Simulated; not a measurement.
**CH4OSSi: one molecule under many settings**

Aim: run CH4OSSi under a spread of inputs, and see what each costs and gives.

Program: an electronic-structure code, Gaussian basis. Level of theory: the settings change from run to run. These are calculated values, not measurements.

**1. The geometry**

The geometry comes from an earlier relaxation with PBE0-D4 in a triple-zeta def2 set; it is a stationary point, not always the lowest conformer.

SMILES `S[SiH]1CO1`, 8 atoms, charge 0, spin multiplicity 1.

Atoms are counted from 1 here; the program's logs count them from 0.

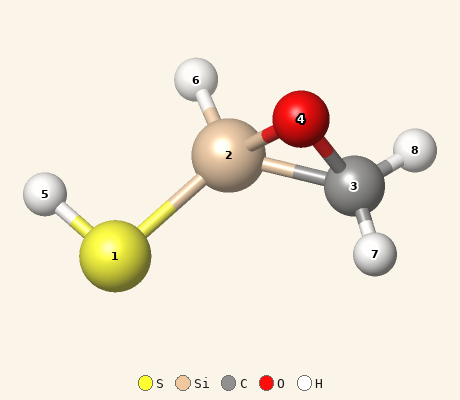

The structure; sulfur yellow, silicon light orange, carbon grey, oxygen red, hydrogen white; atoms are numbered from 1 in the order of the file.

**2. B3LYP/def2-SVP**

Options: high accuracy.

in.yaml

```yaml
crystal:
  periodic: [false, false, false]
  atoms:
    - {symbol: S, position_ang: [-2.067816, 0.127869, -0.741443]}
    - {symbol: Si, position_ang: [-0.127365, 0.443674, 0.030025]}
    - {symbol: C, position_ang: [1.107308, -0.862949, 0.012623]}
    - {symbol: O, position_ang: [0.423354, -0.488510, 1.278143]}
    - {symbol: H, position_ang: [-2.470443, 1.376934, -0.453177]}
    - {symbol: H, position_ang: [0.187657, 1.884515, 0.091957]}
    - {symbol: H, position_ang: [0.862526, -1.873069, -0.310361]}
    - {symbol: H, position_ang: [2.176880, -0.665564, 0.036534]}
basis:
  gaussian: {orbitals: def2-SVP}
hamiltonian: {xc: {name: B3LYP}}
accuracy: high
```

On the command line:

```sh
$ dft run in.yaml --threads 2 --pin off --events-out ev --progress --plain --max-ram 4352MiB
```

The log of the run:

```text
Functional definition: B3LYP
  name "B3LYP"
  cite "Stephens, Devlin, Chabalowski & Frisch, J. Phys. Chem. 98, 11623 (1994) doi:10.1021/j100096a001"
  cite "Becke, Phys. Rev. A 38, 3098 (1988) doi:10.1103/PhysRevA.38.3098"
  cite "Lee, Yang & Parr, Phys. Rev. B 37, 785 (1988) doi:10.1103/PhysRevB.37.785"
  cite "Vosko, Wilk & Nusair, Can. J. Phys. 58, 1200 (1980) doi:10.1139/p80-159"
  parameter a0 = 0.2
  parameter ax = 0.72
  parameter ac = 0.81
  exchange = (1 - a0 - ax)*slater_x + ax*b88_x + a0*exact_x
  correlation = (1 - ac)*vwn_rpa_c + ac*lyp_c
1841 factors; integrals over basis functions are off by at most 9.4e-9 eV
mean field evaluation 1: about -21849.0949 eV, gradient 5.0e1 eV
mean field evaluation 2: about -21831.7957 eV, gradient 1.0e2 eV
mean field evaluation 4: about -21854.5165 eV, gradient 7.2e0 eV
mean field evaluation 8: about -21854.8012 eV, gradient 3.9e-1 eV
mean field evaluation 16: about -21854.8017 eV, gradient 5.0e-5 eV
mean field -21854.80165173 eV, -803.1491469845 hartree, gradient 6.1e-8 eV, S^2 0.000000; 0 other end points of the search recorded, 0 dependent functions left out
reference -21854.80169051 eV, -803.1491484096 hartree; 24, 24 occupied and 60, 60 virtual orbitals, 1841 factors
Total energy: -21854.80169051 eV, -803.1491484096 hartree
```

Run time: 2.9 s. Hardware: 2 threads of Arm Neoverse V2, shared host.

**3. B3LYP/def2-SVP**

Options: finite nuclei, D3(BJ) dispersion.

Changes to in.yaml since step 2:

```diff
@@ -12,4 +12,3 @@
 basis:
-  gaussian: {orbitals: def2-SVP}
-hamiltonian: {xc: {name: B3LYP}}
-accuracy: high
+  gaussian: {orbitals: def2-SVP, nuclear_model: gaussian}
+hamiltonian: {xc: {name: B3LYP}, dispersion: d3bj}
```

The command is unchanged.

The log of the run (excerpt; [...] marks lines left out):

```text
Functional definition: B3LYP
  name "B3LYP"
  cite "Stephens, Devlin, Chabalowski & Frisch, J. Phys. Chem. 98, 11623 (1994) doi:10.1021/j100096a001"
  cite "Becke, Phys. Rev. A 38, 3098 (1988) doi:10.1103/PhysRevA.38.3098"
  cite "Lee, Yang & Parr, Phys. Rev. B 37, 785 (1988) doi:10.1103/PhysRevB.37.785"
  cite "Vosko, Wilk & Nusair, Can. J. Phys. 58, 1200 (1980) doi:10.1139/p80-159"
[...]
808 factors; integrals over basis functions are off by at most 1.5e-3 eV
[...]
mean field -21854.78849723 eV, -803.1486635655 hartree, gradient 6.8e-5 eV, S^2 0.000000; 0 other end points of the search recorded, 0 dependent functions left out
reference -21854.78871521 eV, -803.1486715760 hartree; 24, 24 occupied and 60, 60 virtual orbitals, 808 factors
Total energy: -21855.10300860 eV, -803.1602216453 hartree
```

Wall time 1.1 s (2 threads of Arm Neoverse V2, shared host).

**4. PBEsol/x2c-TZVPPall**

This run has density fitting with def2-universal-jkfit.

Changes to in.yaml since step 3:

```diff
@@ -12,3 +12,4 @@
 basis:
-  gaussian: {orbitals: def2-SVP, nuclear_model: gaussian}
-hamiltonian: {xc: {name: B3LYP}, dispersion: d3bj}
+  gaussian: {orbitals: x2c-TZVPPall, fitting: {mean_field: def2-universal-jkfit}}
+hamiltonian: {xc: {name: PBEsol}}
+output: {forces: true}
```

The command is unchanged.

The log of the run (excerpt; [...] marks lines left out):

```text
Functional definition: PBEsol
  name "PBEsol"
  cite "Perdew et al., Phys. Rev. Lett. 100, 136406 (2008) doi:10.1103/PhysRevLett.100.136406"
  cite "Perdew, Burke & Ernzerhof, Phys. Rev. Lett. 77, 3865 (1996) doi:10.1103/PhysRevLett.77.3865"
  parent pbesol
[...]
480 factors; integrals over basis functions are off by at most 1.3e0 eV
[...]
mean field -21856.73533347 eV, -803.2202084777 hartree, gradient 7.8e-5 eV, S^2 0.000000; 0 other end points of the search recorded, 0 dependent functions left out
[...]
reference -21856.73537180 eV, -803.2202098861 hartree; 24, 24 occupied and 178, 178 virtual orbitals, 480 factors
Total energy: -21856.73537180 eV, -803.2202098861 hartree
Relativity: scalar
Atom 0 at    -2.067816     0.127869    -0.741443 Å, force    -0.034142    -0.338659    -0.135228 eV/Å
Atom 1 at    -0.127365     0.443674     0.030025 Å, force    -0.246437     0.223282    -0.313146 eV/Å
Atom 2 at     1.107308    -0.862949     0.012623 Å, force    -0.026738     0.033645    -0.017358 eV/Å
Atom 3 at     0.423354    -0.488510     1.278143 Å, force     0.057199    -0.183042     0.508776 eV/Å
Atom 4 at    -2.470443     1.376934    -0.453177 Å, force    -0.064043     0.290378     0.084573 eV/Å
Atom 5 at     0.187657     1.884515     0.091957 Å, force     0.062960     0.207071     0.016712 eV/Å
Atom 6 at     0.862526    -1.873069    -0.310361 Å, force    -0.088279    -0.307905    -0.129038 eV/Å
Atom 7 at     2.176880    -0.665564     0.036534 Å, force     0.339481     0.075231    -0.015291 eV/Å
Dipole moment:    -0.019524     0.265660    -0.254353 e Å
```

Wall time 1.8 s (2 threads of Arm Neoverse V2, shared host).

Largest force 0.544 eV/Å, dipole 1.77 D.

**5. BHLYP/def2-SVPD**

Set apart from the defaults: multiplicity 3, the search for lower states set to light.

Changes to in.yaml since step 4:

```diff
@@ -12,4 +12,6 @@
 basis:
-  gaussian: {orbitals: x2c-TZVPPall, fitting: {mean_field: def2-universal-jkfit}}
-hamiltonian: {xc: {name: PBEsol}}
+  gaussian: {orbitals: def2-SVPD}
+magnetization: {spin_polarized: true, initial_magnetization: 2}
+hamiltonian: {xc: {name: BHLYP}}
+scf: {lower_state_search: light}
 output: {forces: true}
```

Launched as before.

The log of the run (excerpt; [...] marks lines left out):

```text
Functional definition: BHLYP
  name "BHLYP"
  cite "Becke, J. Chem. Phys. 98, 1372 (1993) doi:10.1063/1.464304"
  cite "Becke, Phys. Rev. A 38, 3098 (1988) doi:10.1103/PhysRevA.38.3098"
  cite "Lee, Yang & Parr, Phys. Rev. B 37, 785 (1988) doi:10.1103/PhysRevB.37.785"
[...]
1216 factors; integrals over basis functions are off by at most 1.1e-3 eV
[...]
mean field -21846.78473802 eV, -802.8545308397 hartree, gradient 4.5e-5 eV, S^2 2.013416; 6 other end points of the search recorded, 0 dependent functions left out
[...]
reference -21846.78492544 eV, -802.8545377273 hartree; 25, 23 occupied and 101, 103 virtual orbitals, 1216 factors
Total energy: -21846.78492544 eV, -802.8545377273 hartree
Atom 0 at    -2.067816     0.127869    -0.741443 Å, force    -0.734720    -0.539035     0.288388 eV/Å
Atom 1 at    -0.127365     0.443674     0.030025 Å, force    -3.729440     7.034111    -2.613493 eV/Å
Atom 2 at     1.107308    -0.862949     0.012623 Å, force     3.052870    -5.130913     4.214021 eV/Å
Atom 3 at     0.423354    -0.488510     1.278143 Å, force     1.793045    -1.703809    -1.856215 eV/Å
Atom 4 at    -2.470443     1.376934    -0.453177 Å, force     0.065292    -0.022766    -0.075539 eV/Å
Atom 5 at     0.187657     1.884515     0.091957 Å, force    -0.138300    -0.234589     0.767939 eV/Å
Atom 6 at     0.862526    -1.873069    -0.310361 Å, force    -0.253514     0.034881    -0.325816 eV/Å
Atom 7 at     2.176880    -0.665564     0.036534 Å, force    -0.055232     0.562121    -0.399284 eV/Å
Dipole moment:     0.310664    -0.280599    -0.023159 e Å
```

It took 9.5 s on 2 threads of Arm Neoverse V2, shared host.

Largest force 8.380 eV/Å, dipole 2.01 D, ⟨S²⟩ 2.013.

**6. LC-wPBE/def2-TZVP**

Changes to in.yaml since step 5:

```diff
@@ -12,6 +12,4 @@
 basis:
-  gaussian: {orbitals: def2-SVPD}
-magnetization: {spin_polarized: true, initial_magnetization: 2}
-hamiltonian: {xc: {name: BHLYP}}
-scf: {lower_state_search: light}
+  gaussian: {orbitals: def2-TZVP}
+hamiltonian: {xc: {name: LC-wPBE}}
 output: {forces: true}
```

Same command.

The log of the run (excerpt; [...] marks lines left out):

```text
Functional definition: LC-wPBE
  name "LC-wPBE"
  cite "Vydrov & Scuseria, J. Chem. Phys. 125, 234109 (2006) doi:10.1063/1.2409292"
  cite "Heyd & Scuseria, J. Chem. Phys. 120, 7274 (2004) doi:10.1063/1.1668634"
  cite "Ernzerhof & Perdew, J. Chem. Phys. 109, 3313 (1998) doi:10.1063/1.476928"
  cite "Perdew, Burke & Ernzerhof, Phys. Rev. Lett. 77, 3865 (1996) doi:10.1103/PhysRevLett.77.3865"
  parent pbe
[...]
1020 factors; their error is unknown
341 factors; integrals over basis functions are off by at most 1.8e-5 eV
[...]
mean field -21856.87259954 eV, -803.2252529129 hartree, gradient 2.7e-5 eV, S^2 0.000000; 0 other end points of the search recorded, 0 dependent functions left out
[...]
reference -21856.87259955 eV, -803.2252529131 hartree; 24, 24 occupied and 136, 136 virtual orbitals, 1020 factors
Total energy: -21856.87259955 eV, -803.2252529131 hartree
Atom 0 at    -2.067816     0.127869    -0.741443 Å, force     0.165447     0.211426     0.119941 eV/Å
Atom 1 at    -0.127365     0.443674     0.030025 Å, force     0.021786    -0.226707     0.071291 eV/Å
Atom 2 at     1.107308    -0.862949     0.012623 Å, force    -0.165779     0.184796     0.022981 eV/Å
Atom 3 at     0.423354    -0.488510     1.278143 Å, force     0.000100     0.044259    -0.188827 eV/Å
Atom 4 at    -2.470443     1.376934    -0.453177 Å, force     0.044506    -0.154364    -0.042665 eV/Å
Atom 5 at     0.187657     1.884515     0.091957 Å, force    -0.030569    -0.087018    -0.027369 eV/Å
Atom 6 at     0.862526    -1.873069    -0.310361 Å, force     0.013186     0.041817     0.029442 eV/Å
Atom 7 at     2.176880    -0.665564     0.036534 Å, force    -0.048677    -0.014209     0.015205 eV/Å
Dipole moment:    -0.011219     0.320849    -0.293245 e Å
```

Run time: 2.5 s. Hardware: 2 threads of Arm Neoverse V2, shared host.

Largest force 0.294 eV/Å, dipole 2.09 D.

**7. PBE0/STO-3G**

Set apart from the defaults: coordinates scaled by 1.25, D4 dispersion, high accuracy, the search for lower states set to off.

in.yaml

```yaml
crystal:
  periodic: [false, false, false]
  atoms:
    - {symbol: S, position_ang: [-2.584771, 0.159836, -0.926803]}
    - {symbol: Si, position_ang: [-0.159206, 0.554593, 0.037531]}
    - {symbol: C, position_ang: [1.384135, -1.078687, 0.015779]}
    - {symbol: O, position_ang: [0.529193, -0.610637, 1.597679]}
    - {symbol: H, position_ang: [-3.088054, 1.721168, -0.566471]}
    - {symbol: H, position_ang: [0.234572, 2.355644, 0.114947]}
    - {symbol: H, position_ang: [1.078158, -2.341336, -0.387952]}
    - {symbol: H, position_ang: [2.721100, -0.831955, 0.045667]}
basis:
  gaussian: {orbitals: STO-3G}
hamiltonian: {xc: {name: PBE0}, dispersion: d4}
accuracy: high
scf: {lower_state_search: off}
```

Same command.

The log of the run (excerpt; [...] marks lines left out):

```text
Functional definition: PBE0
  name "PBE0"
  cite "Adamo & Barone, J. Chem. Phys. 110, 6158 (1999) doi:10.1063/1.478522"
  cite "Perdew, Burke & Ernzerhof, Phys. Rev. Lett. 77, 3865 (1996) doi:10.1103/PhysRevLett.77.3865"
  parent pbe
[...]
604 factors; integrals over basis functions are off by at most 2.8e-8 eV
[...]
mean field -21589.94112497 eV, -793.4157021548 hartree, gradient 5.5e-8 eV, S^2 0.000000; 0 other end points of the search recorded, 0 dependent functions left out
reference -21589.94112679 eV, -793.4157022220 hartree; 24, 24 occupied and 8, 8 virtual orbitals, 604 factors
Total energy: -21590.09097386 eV, -793.4212090001 hartree
Checks for a lower state left out: stability, starts, cluster_reference, orbital_swaps, neighbouring_geometries, increment
```

Wall time 0.8 s (2 threads of Arm Neoverse V2, shared host).

(Part 1 of 2 ends here.)
